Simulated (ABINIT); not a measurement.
# LiRh: positron calculation (part 1 of 2)

System: LiRh (P-6m2, 2 atoms in the cell).
Method: Kohn-Sham DFT of a periodic cell, LDA, JTH PAW LDA v2.0, no spin polarisation (ABINIT 10.8.3).

The structure derives from a Materials Project entry.

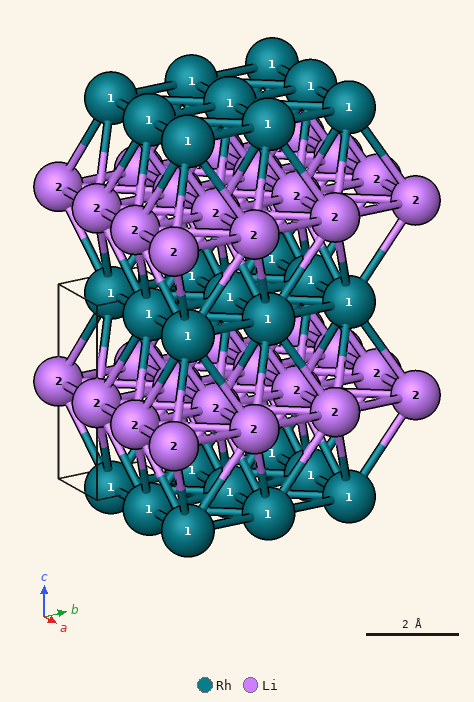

Fig. 1: The input geometry (ball-and-stick view of the cell of the calculation, repeated 3 × 3 × 2, seen slightly off an axis; atoms are numbered from 1 in the order of the input). Near neighbours in the crystal (not all of them lie inside the picture): Rh has 6 Li at 2.65 Å and 6 Rh at 2.65 Å; Li has 6 Li at 2.65 Å and 6 Rh at 2.65 Å.

### Key numbers

```tsv
quantity	value
outcome	converged
space group (tolerance 0.01 Å)	P-6m2 (187)
electrons treated	20
free energy	−3240.6367 eV
positron lifetime (one of the program's estimates)	154.5 ps
Fermi energy	8.055 eV
gap on the k-point mesh	none (metallic)
pressure	−6.75 GPa
largest force (length of the vector)	under 0.001 eV/Å
hardware	1 thread of Arm Neoverse V1, 24 GiB of memory available, shared host
wall time	9.1 s
peak memory	0.07 GiB
```

### Notes

Points of doubt noted for this run: PAW basis incomplete for positron.

### Input
```
# Datasets
ndtset 2

# Pseudopotentials
pp_dirpath "./"
pseudos "Rh.LDA_PW-JTH.xml, Li.LDA_PW-JTH.xml"

# Structure
acell 2.6523004602 2.6523004602 4.32660441 Angstrom
rprim
     1.0000000000     0.0000000000     0.0000000000
    -0.5000000000     0.8660254038     0.0000000000
     0.0000000000     0.0000000000     1.0000000000
ntypat 2
znucl 45 3
natom 2
typat 1 2
xred
            2/3            1/3            0.0
            0.0            0.0            1/2

# Plane-wave basis
ecut 15.0
pawecutdg 30.0

# Exchange and correlation
ixc 7

# SCF cycle
nstep 80

# Output
iomode 3
prteig 0
prtebands 0
prtwf 0

# Dataset 1: electrons
kptopt1 1
ngkpt1 8 8 4
nshiftk1 1
shiftk1 0.0 0.0 0.0
nband1 14
occopt1 6
tsmear1 0.1 eV
tolvrs1 1.0e-10
prtden1 1

# Dataset 2: positron in the electrons' density
positron2 1
ixcpositron2 11
getden2 1
kptopt2 0
nkpt2 1
kpt2 0.0 0.0 0.0
nband2 1
occopt2 2
occ2 1.0
posocc2 1.0
toldfe2 1.0e-9
optforces2 0
optstress2 0
prtden2 0
```

Launched with:
```bash
abinit run.abi > log 2>&1
```

### Log
```
.Version 10.8.3 of ABINIT
 DATASET    1 : space group P-6 m 2 (#187); Bravais hP (primitive hexag.)
================================================================================
 Values of the parameters that define the memory need for DATASET  1.
     intxc =       0    ionmov =       0      iscf =      17    lmnmax =      18
     lnmax =       6     mgfft =      30  mpssoang =       3    mqgrid =    3001
     natom =       2  nloc_mem =       2    nspden =       1   nspinor =       1
    nsppol =       1      nsym =      12    n1xccc =       1    ntypat =       2
    occopt =       6   xclevel =       1
       mpw =         507          nfft =        9720          nkpt =          30
 PAW method is used; the additional fine FFT grid is defined by:
   mgfftf=        45    nfftf =     32805
================================================================================
================================================================================

 DATASET    2 : space group P-6 m 2 (#187); Bravais hP (primitive hexag.)
================================================================================
 Values of the parameters that define the memory need for DATASET  2.
     intxc =       0    ionmov =       0      iscf =      17    lmnmax =      18
     lnmax =       6     mgfft =      30  mpssoang =       3    mqgrid =    3001
     natom =       2  nloc_mem =       2    nspden =       1   nspinor =       1
    nsppol =       1      nsym =      12    n1xccc =       1    ntypat =       2
    occopt =       2   xclevel =       1
       mpw =         263          nfft =        9720          nkpt =           1
 PAW method is used; the additional fine FFT grid is defined by:
   mgfftf=        45    nfftf =     32805
================================================================================
================================================================================

--------------------------------------------------------------------------------
------------- Echo of variables that govern the present computation ------------
--------------------------------------------------------------------------------
 -outvars: echo values of preprocessed input variables --------
            acell      5.0121214734E+00  5.0121214734E+00  8.1760973900E+00 Bohr
              amu      1.02905500E+02  6.94100000E+00
             ecut      1.50000000E+01 Hartree
           getden1          0
           getden2          1
              ixc           7
      ixcpositron1          1
      ixcpositron2         11
           jdtset        1    2
           kptopt1          1
           kptopt2          0
         kptrlatt        8    0    0      0    8    0      0    0    4
          kptrlen1     3.27043896E+01
          kptrlen2     3.00000000E+01
            natom           2
            nband1         14
            nband2          1
           ndtset           2
            ngfft          18      18      30
          ngfftdg          27      27      45
             nkpt1         30
             nkpt2          1
            nstep          80
             nsym          12
           ntypat           2
           occopt1          6
           occopt2          2
        optforces1          2
        optforces2          0
        optstress1          1
        optstress2          0
        pawecutdg      3.00000000E+01 Hartree
         positron1          0
         positron2          1
           prtden1          1
           prtden2          0
        prtebands           0
           prteig           0
            prtwf           0
            rprim      1.0000000000E+00  0.0000000000E+00  0.0000000000E+00
                      -5.0000000000E-01  8.6602540380E-01  0.0000000000E+00
                       0.0000000000E+00  0.0000000000E+00  1.0000000000E+00
           shiftk1     0.00000000E+00  0.00000000E+00  0.00000000E+00
           shiftk2     5.00000000E-01  5.00000000E-01  5.00000000E-01
          spgroup         187
           toldfe1     0.00000000E+00 Hartree
           toldfe2     1.00000000E-09 Hartree
           tolvrs1     1.00000000E-10
           tolvrs2     0.00000000E+00
           tsmear1     3.67493222E-03 Hartree
           tsmear2     1.00000000E-02 Hartree
            typat      1  2
           useylm           1
           xangst      1.3261502301E+00  7.6565319235E-01  0.0000000000E+00
                       0.0000000000E+00  0.0000000000E+00  2.1633022050E+00
            xcart      2.5060607367E+00  1.4468748410E+00  0.0000000000E+00
                       0.0000000000E+00  0.0000000000E+00  4.0880486950E+00
             xred      6.6666666667E-01  3.3333333333E-01  0.0000000000E+00
                       0.0000000000E+00  0.0000000000E+00  5.0000000000E-01
            znucl       45.00000    3.00000

================================================================================

 chkinp: Checking input parameters for consistency, jdtset=   1.

 chkinp: Checking input parameters for consistency, jdtset=   2.

================================================================================
== DATASET  1 ==================================================================

--- !DatasetInfo
iteration_state: {dtset: 1, }
dimensions: {natom: 2, nkpt: 30, mband: 14, nsppol: 1, nspinor: 1, nspden: 1, mpw: 507, }
cutoff_energies: {ecut:  15.0, pawecutdg:  30.0, }
electrons: {nelect:   2.00000000E+01, charge:   0.00000000E+00, occopt:   6.00000000E+00, tsmear:   3.67493222E-03, }
meta: {optdriver: 0, ionmov: 0, optcell: 0, iscf: 17, paral_kgb: 0, }
...

 Exchange-correlation functional for the present dataset will be:
  LDA: Perdew-Wang 92 LSD fit to Ceperley-Alder data - ixc=7
  J.P.Perdew and Y.Wang, PRB 45, 13244 (1992)

 Real(R)+Recip(G) space primitive vectors, cartesian coordinates (Bohr,Bohr^-1):
 R(1)=  5.0121215  0.0000000  0.0000000  G(1)=  0.1995163  0.1151908  0.0000000
 R(2)= -2.5060607  4.3406245  0.0000000  G(2)=  0.0000000  0.2303816  0.0000000
 R(3)=  0.0000000  0.0000000  8.1760974  G(3)=  0.0000000  0.0000000  0.1223077
 Unit cell volume ucvol=  1.7787703E+02 bohr^3
 Angles (23,13,12)=  9.00000000E+01  9.00000000E+01  1.20000000E+02 degrees

 Coarse grid specifications (used for wave-functions):

 getcut: wavevector=  0.0000  0.0000  0.0000  ngfft=  18  18  30
         ecut(hartree)=     15.000   => boxcut(ratio)=   2.06411

 Fine grid specifications (used for densities):

 getcut: wavevector=  0.0000  0.0000  0.0000  ngfft=  27  27  45
         ecut(hartree)=     30.000   => boxcut(ratio)=   2.10598

--- Pseudopotential description ------------------------------------------------
- pspini: atom type   1  psp file is ./Rh.LDA_PW-JTH.xml
 Pseudopotential format is: paw10
 basis_size (lnmax)=  6 (lmn_size= 18), orbitals=   0   0   1   1   2   2
 Spheres core radius: rc_sph= 2.21251062
 Shapefunction is SIN type: shapef(r)=[sin(pi*r/rshp)/(pi*r/rshp)]**2
 Radius for shape functions =  2.00372819
 Compensation charge density is not taken into account in XC energy/potential

- pspini: atom type   2  psp file is ./Li.LDA_PW-JTH.xml
 Pseudopotential format is: paw10
 basis_size (lnmax)=  5 (lmn_size=  9), orbitals=   0   0   0   1   1
 Spheres core radius: rc_sph= 1.60264751
 Shapefunction is BESSEL type: shapef(r,l)=aa(1,l)*jl(q(1,l)*r)+aa(2,l)*jl(q(2,l)*r)
 Radius for shape functions =  1.30023672
 Compensation charge density is not taken into account in XC energy/potential

   5.51210372E+02                                ecore*ucvol(ha*bohr**3)
--------------------------------------------------------------------------------

================================================================================

--- !BeginCycle
iteration_state: {dtset: 1, }
solver: {iscf: 17, nstep: 80, nline: 4, wfoptalg: 10, }
tolerances: {tolvrs: 1.00E-10, }
...

     iter   Etot(hartree)      deltaE(h)  residm     nres2
 ETOT  1  -117.76144606495    -1.178E+02 4.575E+00 1.734E+01
 ETOT  2  -119.18342341302    -1.422E+00 2.599E-01 2.234E+01
 ETOT  3  -119.09679718010     8.663E-02 3.075E-02 8.831E-01
 ETOT  4  -119.09334784469     3.449E-03 6.915E-03 2.718E-01
 ETOT  5  -119.09127156123     2.076E-03 9.688E-03 2.524E-02
 ETOT  6  -119.09121636366     5.520E-05 2.790E-03 3.193E-03
 ETOT  7  -119.09120492725     1.144E-05 4.692E-03 3.086E-04
 ETOT  8  -119.09120355153     1.376E-06 9.387E-04 7.509E-06
 ETOT  9  -119.09120356936    -1.783E-08 1.416E-03 3.272E-07
 ETOT 10  -119.09120356816     1.194E-09 2.398E-04 8.714E-08
 ETOT 11  -119.09120356791     2.541E-10 3.551E-04 5.867E-09
 ETOT 12  -119.09120356790     9.166E-12 5.731E-05 3.501E-10
 ETOT 13  -119.09120356790     1.535E-12 8.512E-05 2.064E-11

 At SCF step   13       nres2   =  2.06E-11 < tolvrs=  1.00E-10 =>converged.

 Cartesian components of stress tensor (hartree/bohr^3)
  sigma(1 1)=  2.84382999E-04  sigma(3 2)=  0.00000000E+00
  sigma(2 2)=  2.84382998E-04  sigma(3 1)=  0.00000000E+00
  sigma(3 3)=  1.19173477E-04  sigma(2 1)=  0.00000000E+00

--- !ResultsGS
iteration_state: {dtset: 1, }
comment   : Summary of ground state results
lattice_vectors:
- [  5.0121215,   0.0000000,   0.0000000, ]
- [ -2.5060607,   4.3406245,   0.0000000, ]
- [  0.0000000,   0.0000000,   8.1760974, ]
lattice_lengths: [   5.01212,    5.01212,    8.17610, ]
lattice_angles: [ 90.000,  90.000, 120.000, ] # degrees, (23, 13, 12)
lattice_volume:   1.7787703E+02
convergence: {deltae:  1.535E-12, res2:  2.064E-11, residm:  8.512E-05, diffor: null, }
etotal    :  -1.19091204E+02
entropy   :   0.00000000E+00
fermie    :   2.96000712E-01
cartesian_stress_tensor: # hartree/bohr^3
- [  2.84382999E-04,   0.00000000E+00,   0.00000000E+00, ]
- [  0.00000000E+00,   2.84382998E-04,   0.00000000E+00, ]
- [  0.00000000E+00,   0.00000000E+00,   1.19173477E-04, ]
pressure_GPa:  -6.7466E+00
xred      :
- [  6.6667E-01,   3.3333E-01,   0.0000E+00, Rh]
- [  0.0000E+00,   0.0000E+00,   5.0000E-01, Li]
cartesian_forces: # hartree/bohr
- [  2.68613324E-29,   1.55083975E-29,  -0.00000000E+00, ]
- [ -2.68613324E-29,  -1.55083975E-29,  -0.00000000E+00, ]
force_length_stats: {min:   3.10167950E-29, max:   3.10167950E-29, mean:   3.10167950E-29, }
...

 Integrated electronic density in atomic spheres:
 ------------------------------------------------
 Atom  Sphere_radius  Integrated_density
    1        2.21251         14.89112053
    2        1.60265          2.10626290

================================================================================

 ----iterations are completed or convergence reached----

 Mean square residual over all n,k,spin=   26.871E-08; max=  85.117E-06
 reduced coordinates (array xred) for    2 atoms
       0.666666666667      0.333333333333      0.000000000000
       0.000000000000      0.000000000000      0.500000000000
 rms dE/dt=  1.0993E-28; max dE/dt=  2.6926E-28; dE/dt below (all hartree)
    1       0.000000000000      0.000000000000      0.000000000000
    2       0.000000000000      0.000000000000      0.000000000000
```
